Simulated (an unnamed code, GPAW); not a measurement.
## Optical response of a layer of Ga2SeO (model structure)

Wanted: the polarisability per area and the absorbance of a Ga2SeO (model structure) sheet. The structure is a model built here, which may or may not match a known phase. The cell is first relaxed with the unnamed code.

Main program and level: GPAW 26.7.0; DFT, PBE, plane-wave PAW (GPAW data sets), scalar-relativistic, RPA, optical limit.

**1. Set-up**

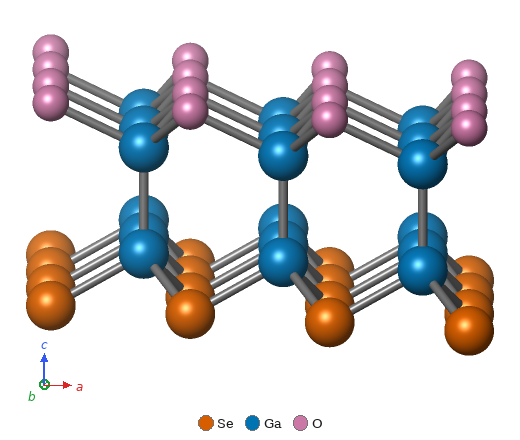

Start, viewed nearly edge on; selenium orange, gallium blue, oxygen pink. 3×3×1 cells are drawn. Bonds to atoms that aren't drawn are left out. Some periodic images of atoms are drawn too.

The cell holds 4 atoms: 1 Se, 2 Ga and 1 O. Its edges and angles: a = 3.448 Å, b = 3.448 Å, c = 32.521 Å, α = 90.0°, β = 90.0°, γ = 120.0°. All S replaced by O in a single layer of Ga2SeS. Vacuum lies along c. The height across the vacuum is the one that the program set for its solve, not the one typed.

**2. Relaxation**

Spectra hang on bond lengths, so the cell is first brought to its minimum.

This step: DFT, PBE, plane-wave PAW, default files, scalar-relativistic, relaxation (unnamed code).

File input.yaml:

```yaml
crystal:
  lattice:
    - [3.4482511101, 2.9e-09, 0.0]
    - [-1.7241255575, 2.9862730585, 0.0]
    - [0.0, 0.0, 20.71316188]
  atoms:
    - { symbol: Se, position: [0.0, 0.0, 0.39474257] }
    - { symbol: Ga, position: [0.6666666667, 0.3333333333, 0.55916283] }
    - { symbol: Ga, position: [0.6666666667, 0.3333333333, 0.44870689] }
    - { symbol: O, position: [0.0, 0.0, 0.60525743] }
  periodic: [true, true, false]
kpoints:
  mp_grid: { grid: [8, 8, 1] }
scf:
  occupations: { method: fermi_dirac, width: 0.05 }
hamiltonian:
  xc: pbe
output:
  forces: true
  stress: true
  write_density: true
  write_potential: true
  elf: true
  volumetric_format: npy
relax:
  f_tol: 0.02
  max_steps: 50
  cell: {}
```

On the command line:

```
dft run input.yaml --threads 1 --pin off --max-ram 4096MiB --backend cpu --events-out ev --progress --plain --runs-dir out
```

Numbers of over 12 decimals in the logs are rounded to 6 here.

What it wrote:

```text
Warning: crystal.periodic: the lattice vector that does not repeat stood 0.000° off the slab's normal, 20.713 Å along it as the deck builds it. The run solves the slab on a vector along the normal, 32.521 Å long, with every atom where it was (on the deck's vector they left 16.35 Å outside them, and the widest stretch free of ions among them is 2.29 Å). A fractional position that the run reports is one of the run's ce [...]
crystal.periodic: the lattice vector that does not repeat stood 0.000° off the slab's normal, 20.713 Å along it as the deck builds it. The run solves the slab on a vector along the normal, 32.521 Å long, with every atom where it was (on the deck's vector they left 16.35 Å outside them, and the widest stretch free of ions among them is 2.29 Å). A fractional position that the run reports is one of the run's cell, which [...]
Engine: dft, aarch64-unknown-linux-gnu
Pseudopotentials: kind: paw
Pseudopotential: Se, paw, valence charge 16, recommended cutoff 420 eV (normal), Se.paw
Pseudopotential: Ga, paw, valence charge 13, recommended cutoff 420 eV (normal), Ga.paw
Pseudopotential: O, paw, valence charge 6, recommended cutoff 420 eV (normal), O.paw
Functional definition: PBE
  parameter kappa = 0.804
  parameter beta = 0.066725
  exchange = pbe_x(kappa = kappa, mu = beta*pi^2/3)
  correlation = pbe_c(beta = beta)
Crystal: 4 atoms, lattice volume = 334.881 Å³
Basis set: ecut = 420 eV, 6505 PW (Γ), exchange–correlation on 48×48×450 points (8 copies of the dense FFT grid, shifted against one another)
Bands: 29, of which v1, the nominal top of the filled ones, is band 24 counted from 1 (23 counted from 0)
Symmetry: 6 space group operations
Space group: P3m1 (ITA 156), of the structure as read, at distance tolerance 6.9e-5 Å
k-points: 10 of 64 (time reversal used)
Non-local potential: Se, projectors of the file, l = 0: 2, l = 1: 2, l = 2: 3, l = 3: 1
Non-local potential: Ga, projectors of the file, l = 0: 2, l = 1: 2, l = 2: 3, l = 3: 1
Non-local potential: O, projectors of the file, l = 0: 2, l = 1: 2, l = 2: 1
PAW form: soft (Blöchl's): semilocal exchange-correlation on the pseudo side does not see the compensation charge
PAW one-centre angular grid: Se, 590 points (default); XC on 64 Gauss nodes
PAW one-centre angular grid: Ga, 590 points (default); XC on 64 Gauss nodes
PAW one-centre angular grid: O, 110 points (default); XC on 64 Gauss nodes
Initial density: superposition of atomic densities (neutral atoms: chi_scale 0, normalization atom), corrected by the library's trained network
Initial wavefunctions: pseudopotential atomic-orbital guess
Functional: x = pbe(κ = 0.804, μ = 0.219515), c = pbe(β = 0.066725)
SCF iter   1: F=—  HF=-13602.283215 eV  |F-HF|=—  |Δ(HF+E_count)|=         —  Δρ=1.23e-3  dr2=2.15e-2  ethr=1.77e-3  ⟨swp⟩=11.8  Hψ=1866  notcnv=0
preconditioner: auto → Resta (q_TF=auto, 1.974 Å⁻¹)  ε∞=1.7  [insulator: Δε(μ)=2.163 eV  Ē_g=14.884 eV  σ=0.050 eV  W_gap=1.00  n_scr=20 (ndim 8)  ℏωp=12.5 eV  f_vac=0.767  D(μ)=0.00/eV (n_scr^D=0)  ε∞_Penn≈1.7  vacuum switching on, ρ_ref=1.6e-2 e/Å³]
SCF iter   2: F=—  HF=-13602.289166 eV  |F-HF|=—  |Δ(HF+E_count)|=   5.95e-3  Δρ=2.30e-3  dr2=6.90e-2  ethr=4.47e-5  ⟨swp⟩=3.8  Hψ=772  notcnv=0  defer=7
SCF iter   3: F=—  HF=-13602.282703 eV  |F-HF|=—  |Δ(HF+E_count)|=   6.46e-3  Δρ=7.78e-4  dr2=3.64e-3  ethr=4.47e-5  ⟨swp⟩=2.5  Hψ=382  notcnv=0  defer=7
SCF iter   4: F=—  HF=-13602.282686 eV  |F-HF|=—  |Δ(HF+E_count)|=   1.68e-5  Δρ=2.72e-4  dr2=4.09e-4  ethr=7.58e-6  ⟨swp⟩=2.5  Hψ=454  notcnv=0  defer=7
SCF iter   5: F=—  HF=-13602.282808 eV  |F-HF|=—  |Δ(HF+E_count)|=   1.22e-4  Δρ=9.64e-5  dr2=2.32e-5  ethr=8.52e-7  ⟨swp⟩=2.9  Hψ=495  notcnv=0  defer=7
SCF iter   6: F=—  HF=-13602.282791 eV  |F-HF|=—  |Δ(HF+E_count)|=   1.75e-5  Δρ=3.90e-5  dr2=4.25e-6  ethr=4.84e-8  ⟨swp⟩=3.0  Hψ=653  notcnv=0  defer=7
SCF iter   7: F=—  HF=-13602.282795 eV  |F-HF|=—  |Δ(HF+E_count)|=   3.77e-6  Δρ=1.01e-5  dr2=4.41e-7  ethr=8.86e-9  ⟨swp⟩=2.4  Hψ=491  notcnv=0  defer=7
SCF iter   8: F=-13602.282795 eV  HF=-13602.282795 eV  |F-HF|=3.20e-7  |Δ(HF+E_count)|=   4.48e-7  Δρ=3.53e-6  dr2=2.97e-8  ethr=2.08e-10  ⟨swp⟩=14.0  Hψ=2709  notcnv=0
SCF 1 converged in 8 iterations: F = -13602.282795 eV  dr2 = 2.97e-8
  greatest PAW one-centre occupation: 1.000 electrons in one spin orbital (limit 2), on the Se atom at site 0 (counted from 0), in its partial waves of l = 2
relax step   1: F+E_penalty+E_count = -13602.28279549 eV  Δ(F+E_penalty+E_count) = +0.000e0 eV  max|allowed force component| = 4.494e0 eV/Å  Δτ_max = 0.0000 Å  P = +2.425 N/m  Ω = 334.881 Å³  fix = [c, alpha, beta]  reactions: c +0.000 N/m  (8 SCF iters, dr2 threshold 1.00e-7 eV, accepted)
Crystal: 4 atoms, lattice volume = 340.968 Å³
Basis set: ecut = 420 eV, 6655 PW (Γ), exchange–correlation on 48×48×450 points (8 copies of the dense FFT grid, shifted against one another)
Initial density: handed on by an earlier stage of this run
Initial wavefunctions: those handed on with the density
iter 1 solved again at ethr=1.95e-3 eV; its pass at ethr=3.10e-3 eV (dr2=9.36e-1 eV) is discarded
SCF iter   1: F=—  HF=-13603.467126 eV  |F-HF|=—  |Δ(HF+E_count)|=         —  Δρ=1.26e-2  dr2=9.42e-1  ethr=1.95e-3  ⟨swp⟩=1.9  Hψ=1891  notcnv=0
preconditioner: auto → Resta (q_TF=auto, 1.968 Å⁻¹)  ε∞=1.7  [insulator: Δε(μ)=1.652 eV  Ē_g=14.941 eV  σ=0.050 eV  W_gap=1.00  n_scr=20 (ndim 8)  ℏωp=12.4 eV  f_vac=0.763  D(μ)=0.00/eV (n_scr^D=0)  ε∞_Penn≈1.7  vacuum switching on, ρ_ref=1.6e-2 e/Å³]
SCF iter   2: F=—  HF=-13603.377337 eV  |F-HF|=—  |Δ(HF+E_count)|=   8.98e-2  Δρ=7.45e-3  dr2=1.14e0  ethr=1.95e-3  ⟨swp⟩=4.6  Hψ=738  notcnv=0  defer=3
preconditioner: auto → LDOS  [insulator: Δε(μ)=0.236 eV  Ē_g=15.058 eV  σ=0.050 eV  W_gap=0.82  n_scr=20 (ndim 8)  ℏωp=12.4 eV  f_vac=0.764  D(μ)=0.14/eV (n_scr^D=2)  ε∞_Penn≈1.7  β→1.0]
SCF iter   3: F=—  HF=-13603.299425 eV  |F-HF|=—  |Δ(HF+E_count)|=   7.79e-2  Δρ=6.27e-3  dr2=3.45e-1  ethr=1.95e-3  ⟨swp⟩=4.0  Hψ=546  notcnv=0  defer=3
SCF iter   4: F=—  HF=-13603.253506 eV  |F-HF|=—  |Δ(HF+E_count)|=   4.59e-2  Δρ=1.52e-3  dr2=1.50e-2  ethr=7.18e-4  ⟨swp⟩=2.8  Hψ=584  notcnv=0  defer=7
SCF iter   5: F=—  HF=-13603.253194 eV  |F-HF|=—  |Δ(HF+E_count)|=   3.12e-4  Δρ=1.23e-3  dr2=9.82e-3  ethr=3.13e-5  ⟨swp⟩=3.1  Hψ=561  notcnv=0  defer=8
SCF iter   6: F=—  HF=-13603.251634 eV  |F-HF|=—  |Δ(HF+E_count)|=   1.56e-3  Δρ=2.74e-4  dr2=1.24e-4  ethr=2.05e-5  ⟨swp⟩=2.3  Hψ=407  notcnv=0  defer=8
[...]
SCF iter   4: F=—  HF=-13603.290898 eV  |F-HF|=—  |Δ(HF+E_count)|=   2.58e-3  Δρ=6.02e-4  dr2=9.99e-4  ethr=5.04e-5  ⟨swp⟩=2.8  Hψ=482  notcnv=0  defer=3
SCF iter   5: F=—  HF=-13603.290688 eV  |F-HF|=—  |Δ(HF+E_count)|=   2.10e-4  Δρ=1.51e-4  dr2=1.28e-4  ethr=2.08e-6  ⟨swp⟩=3.0  Hψ=541  notcnv=0  defer=3
SCF iter   6: F=—  HF=-13603.290664 eV  |F-HF|=—  |Δ(HF+E_count)|=   2.42e-5  Δρ=5.39e-5  dr2=7.05e-6  ethr=2.66e-7  ⟨swp⟩=2.4  Hψ=412  notcnv=0  defer=3
SCF iter   7: F=—  HF=-13603.290669 eV  |F-HF|=—  |Δ(HF+E_count)|=   5.17e-6  Δρ=1.89e-5  dr2=8.24e-7  ethr=1.47e-8  ⟨swp⟩=2.9  Hψ=572  notcnv=0  defer=3
SCF iter   8: F=-13603.290670 eV  HF=-13603.290670 eV  |F-HF|=9.34e-8  |Δ(HF+E_count)|=   6.99e-7  Δρ=5.20e-6  dr2=5.50e-8  ethr=8.33e-10  ⟨swp⟩=13.8  Hψ=2786  notcnv=0
SCF 3 converged in 8 iterations: F = -13603.290670 eV  dr2 = 5.50e-8
  Residual-converged pass: ⟨swp⟩=1.0  Hψ=330  notcnv=0  max |occ|·‖R‖ = 6.8e-9 eV (tolerance 1.0e-8 eV)  dr2=5.50e-8  dr2_onsite=3.39e-8  max |Δocc| = 3.0e-12
relax step   3: F+E_penalty+E_count = -13603.29066986 eV  Δ(F+E_penalty+E_count) = -3.901e-2 eV  max|allowed force component| = 1.739e-1 eV/Å  Δτ_max = 0.0562 Å  P = +0.024 N/m  Ω = 337.051 Å³  energy of the carried Pulay correction = -5.782e-4 eV  fix = [c, alpha, beta]  reactions: c +0.000 N/m  (8 SCF iters, dr2 threshold 4.00e-7 eV, accepted)
[...]
relax step   4: F+E_penalty+E_count = -13603.29233569 eV  Δ(F+E_penalty+E_count) = -1.666e-3 eV  max|allowed force component| = 2.938e-2 eV/Å  Δτ_max = 0.0106 Å  P = +0.041 N/m  Ω = 337.454 Å³  energy of the carried Pulay correction = -6.853e-4 eV  fix = [c, alpha, beta]  reactions: c +0.000 N/m  (6 SCF iters, dr2 threshold 4.00e-7 eV, accepted)
[...]
relax step   5: F+E_penalty+E_count = -13603.29233091 eV  Δ(F+E_penalty+E_count) = +4.789e-6 eV  max|allowed force component| = 1.735e-3 eV/Å  Δτ_max = 0.0021 Å  P = +0.018 N/m  Ω = 337.710 Å³  energy of the carried Pulay correction = -7.532e-4 eV  fix = [c, alpha, beta]  reactions: c +0.000 N/m  (5 SCF iters, dr2 threshold 5.39e-8 eV, accepted)
Initial wavefunctions: pseudopotential atomic-orbital guess (no wavefunctions were taken with the density)
iter 1 solved again at ethr=6.46e-7 eV; its pass at ethr=3.10e-3 eV (dr2=3.10e-4 eV) is discarded
SCF iter   1: F=—  HF=-13603.288458 eV  |F-HF|=—  |Δ(HF+E_count)|=         —  Δρ=1.39e-4  dr2=1.67e-6  ethr=6.46e-7  ⟨swp⟩=5.0  Hψ=2654  notcnv=0
preconditioner: auto → Resta (q_TF=auto, 1.971 Å⁻¹)  ε∞=1.7  [insulator: Δε(μ)=0.395 eV  Ē_g=14.867 eV  σ=0.050 eV  W_gap=0.96  n_scr=20 (ndim 8)  ℏωp=12.5 eV  f_vac=0.762  D(μ)=0.03/eV (n_scr^D=0)  ε∞_Penn≈1.7  vacuum switching on, ρ_ref=1.6e-2 e/Å³]
SCF iter   2: F=—  HF=-13603.291437 eV  |F-HF|=—  |Δ(HF+E_count)|=   2.98e-3  Δρ=7.01e-5  dr2=6.78e-7  ethr=3.49e-9  ⟨swp⟩=4.0  Hψ=755  notcnv=0
SCF iter   3: F=—  HF=-13603.292710 eV  |F-HF|=—  |Δ(HF+E_count)|=   1.27e-3  Δρ=2.94e-5  dr2=9.17e-7  ethr=1.41e-9  ⟨swp⟩=2.8  Hψ=520  notcnv=0
SCF iter   4: F=—  HF=-13603.293109 eV  |F-HF|=—  |Δ(HF+E_count)|=   3.99e-4  Δρ=5.80e-6  dr2=5.11e-7  ethr=1.41e-9  ⟨swp⟩=2.6  Hψ=418  notcnv=0
SCF iter   5: F=—  HF=-13603.293137 eV  |F-HF|=—  |Δ(HF+E_count)|=   2.83e-5  Δρ=1.70e-6  dr2=9.05e-9  ethr=1.06e-9  ⟨swp⟩=2.1  Hψ=347  notcnv=0
SCF iter   6: F=—  HF=-13603.293143 eV  |F-HF|=—  |Δ(HF+E_count)|=   6.33e-6  Δρ=3.97e-7  dr2=7.00e-10  ethr=1.88e-11  ⟨swp⟩=2.9  Hψ=520  notcnv=0
SCF iter   7: F=—  HF=-13603.293144 eV  |F-HF|=—  |Δ(HF+E_count)|=   1.93e-7  Δρ=1.16e-7  dr2=9.99e-11  ethr=1.46e-12  ⟨swp⟩=3.2  Hψ=609  notcnv=0
SCF iter   8: F=—  HF=-13603.293144 eV  |F-HF|=—  |Δ(HF+E_count)|=   6.29e-9  Δρ=5.82e-8  dr2=2.26e-11  ethr=1.00e-12  ⟨swp⟩=2.3  Hψ=375  notcnv=0
SCF iter   9: F=-13603.293144 eV  HF=-13603.293144 eV  |F-HF|=6.82e-10  |Δ(HF+E_count)|=   4.60e-9  Δρ=1.92e-8  dr2=1.11e-12  ethr=1.00e-12  ⟨swp⟩=11.6  Hψ=1859  notcnv=0
SCF 6 converged in 9 iterations: F = -13603.293144 eV  dr2 = 1.11e-12
relax step   6: F+E_penalty+E_count = -13603.29314356 eV  Δ(F+E_penalty+E_count) = -8.127e-4 eV  max|allowed force component| = 1.740e-3 eV/Å  Δτ_max = 0.0000 Å  P = +0.034 N/m  Ω = 337.710 Å³  fix = [c, alpha, beta]  reactions: c +0.000 N/m  stress off target by 3.42e-2 N/m on what of the cell is left free  SCF on the basis re-selected at this cell (its energy is not comparable with the rows above)  (9 SCF iters)
basis re-selected at this cell: Δ(F+E_penalty+E_count) = -8.127e-4 eV, ΔP = +0.016 N/m vs the last step (what re-selecting the basis moved, of the pressure what is left beyond the Pulay correction that the steps carried, after the strain that the cell walked since its last selection, with what the two solves' SCF thresholds leave and, on support functions, any second-order correction that the steps lacked; it is no m [...]
WARN: The output density's exchange-correlation potential varies sharply where the density is thin. Do not read a vacuum level from v_tot or v_xc, or from such a field of the output density. On a cell that repeats whose density bears no net charge and no dipole along the vacuum's axis use v_es (v_loc + v_h of the components); under efield.dipole_correction with no amplitude use v_es + v_field, which holds any externa [...]
SCF converged after 9 iterations
Free energy (F): -13603.293144 eV
Harris-Foulkes:  -13603.293144 eV  (|F-HF|=6.82e-10)
Internal energy: -13603.292727 eV  (E = F + TS)
E sigma→0 (E₀):  -13603.292935 eV
Entropy (-TS):   -0.000416 eV (-0.104 meV/atom)
Fermi energy:    -4.781695 eV
--- Per-component energies (eV) ---
  E_band       = -1125.190850
  E_kinetic    = 521.991716
  E_local      = -128578.608156  (includes V_loc(G=0)·N_el)
  E_nonlocal   = 303.987836
  E_hartree    = 63788.316332
  E_xc         = -314.633214
  E_vxc        = -306.229337  (∫ρ·V_xc dr)
  E_paw        = -6049.052442  (= ΣΔE_a)
  E_vpaw       = -642.967135  (= ΣTr[D̂ρ^β])
  E_aug_tail   = 0.001493  (compensation charges beyond the density's cutoff)
  E_ewald      = 56724.703708
  E_smearing   = -0.000416  (= −TS)
  E_closure    = -0.000000  (closes the sum)
  Σ components = -13603.293144   (vs F -13603.293144, Δ=0.00e0)
--- Forces (eV/Å), atoms counted from 1 ---
  atom   1  Se     0.00000000     0.00000000    -0.00174008
  atom   2  Ga     0.00000000     0.00000000     0.00070374
  atom   3  Ga     0.00000000    -0.00000000     0.00120638
  atom   4  O      0.00000000     0.00000000    -0.00017021
  max |Σ_I F_I| component: 1.73e-7 eV/Å
--- 2D stress c σ (N/m, compression-positive) ---
        0.034233      -0.000000       0.000000
        0.000000       0.034233      -0.000000
        0.000000      -0.000000       0.000000
  P = ½ c Tr σ = 0.0342 N/m
--- Band table (eV; the first three rows and the last of 10) ---
  k-point 0: bands = [... 20 lower, -8.4069, -6.9985, -4.9969, -4.9969, -4.6019, -1.1838, -0.3365, -0.1745, ... 1 higher]
  k-point 1: bands = [... 20 lower, -8.5361, -6.5400, -6.3519, -5.3238, -4.1733, -0.8001, -0.2549, -0.0141, ... 1 higher]
  k-point 2: bands = [... 20 lower, -8.7557, -8.0191, -6.1302, -5.9661, -3.4386, -1.8933, -0.2788, 0.4594, ... 1 higher]
  k-point 9: bands = [... 20 lower, -9.1008, -8.1809, -7.4189, -6.7489, -2.9363, -1.7960, -0.7651, -0.0567, ... 1 higher]
  the weakly bound empty levels are not read free of the cell's end (no_gap_told)
--- Relaxed structure (5 steps of the walk, 5 accepted, 1 SCFs on fresh bases) ---
  F+E_penalty+E_count = -13603.29314356 eV   max|allowed force component| = 1.740e-3 eV/Å   (the final SCF, on the basis selected at the relaxed cell)
  cell:  # Å, volume = 337.7101 Å³
    - [3.462787, 2.8765830230139804e-9, 0]
    - [-1.731393, 2.998861, 0]
    - [0, 0, 32.520857]
  atoms:
    - { symbol: Se, position: [2.312964634590123e-17, -1.2993890019905893e-17, 0.246839] }
    - { symbol: Ga, position: [0.666667, 0.333333, 0.364141] }
    - { symbol: Ga, position: [0.666667, 0.333333, 0.287658] }
    - { symbol: O, position: [2.312964634566432e-17, -1.2499912074869272e-17, 0.380213] }
```

The job ended after 45 s (1 thread of Arm Neoverse V2, shared host; peak memory 0.51 GiB).

With the open boundary the program solves in a cell lengthened to 32.5 Å along the normal; volumes below are of that cell.

The steps of the relaxation:

```tsv
step	energy less that of the first step (eV)	largest force component (eV/Å)	volume (Å³)
1	0.0000	4.4941	334.88
2	-0.9689	0.8674	340.97
3	-1.0079	0.1739	337.05
4	-1.0095	0.0294	337.45
5	-1.0095	0.0017	337.71
6*	-1.0103	0.0017	337.71
```

Relaxation steps marked * repeat the geometry before them on a plane-wave basis chosen anew for their cell, so energy and pressure can jump there.

The run keeps the 6 symmetry operations that it works with, so distortions that break them were not tested.

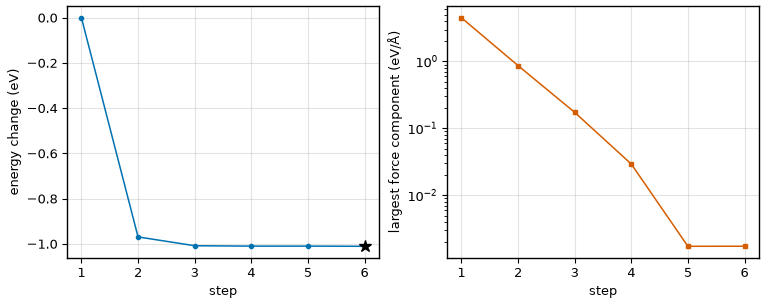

Energy and largest force along the relaxation. Stars mark steps on a basis chosen anew.

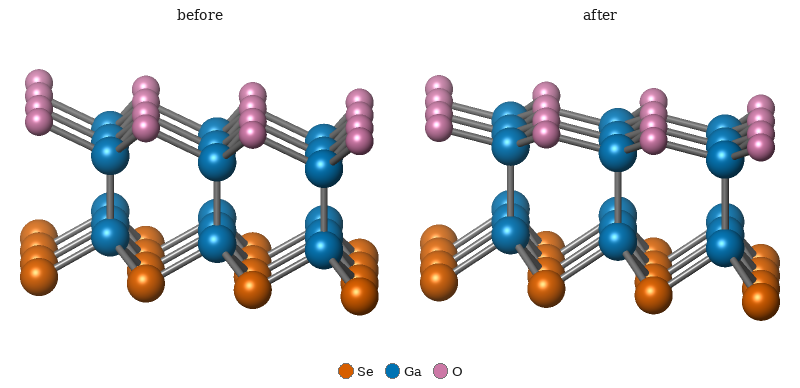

The structure before and after the relaxation, drawn at the same scale. Bonds to atoms that aren't drawn are left out.

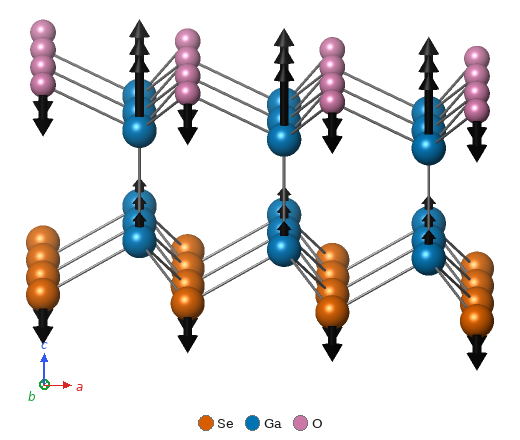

Displacements in the relaxation, exaggerated, measured against the changing cell; the longest in the cell stands for 0.26 Å. Bonds to atoms that aren't drawn are left out. 3×3×1 cells are drawn. Some periodic images of atoms are drawn too.

```tsv
cell as run	before	after	change
a (Å)	3.448	3.463	+0.4 %
b (Å)	3.448	3.463	+0.4 %
```

The atoms that moved most (Å, along periodic axes as changes of fractional coordinates times the final cell, across vacuum about the mean position):

```tsv
atom	dx	dy	dz	length
Ga2	0.000	0.000	0.260	0.260
O4	0.000	0.000	-0.172	0.172
Se1	0.000	0.000	-0.149	0.149
Ga3	0.000	0.000	0.061	0.061
```

The relaxed structure:

```xyz
4
Lattice="3.4628 0.0000 0.0000 -1.7314 2.9989 0.0000 0.0000 0.0000 32.5209" Properties=species:S:1:pos:R:3
Se    0.0000    0.0000    8.0274
Ga    1.7314    0.9996   11.8422
Ga    1.7314    0.9996    9.3549
O     0.0000    0.0000   12.3648
```

The relaxation ends with a largest force component of 0.0017 eV/Å.

(Part 1 of 2 ends here.)

[Machine, clock and banner lines and Python warnings are left out of the logs.]

[Logs are printed without paths, hosts, clocks, repeated set-up lines and the standing remarks that a program may print on its own settings, such as how far it seeks lower states.]

[Hosts, paths, dates, database ids (printed as entryN), source tags and the programs' standing remarks are cut or masked in the printed files.]
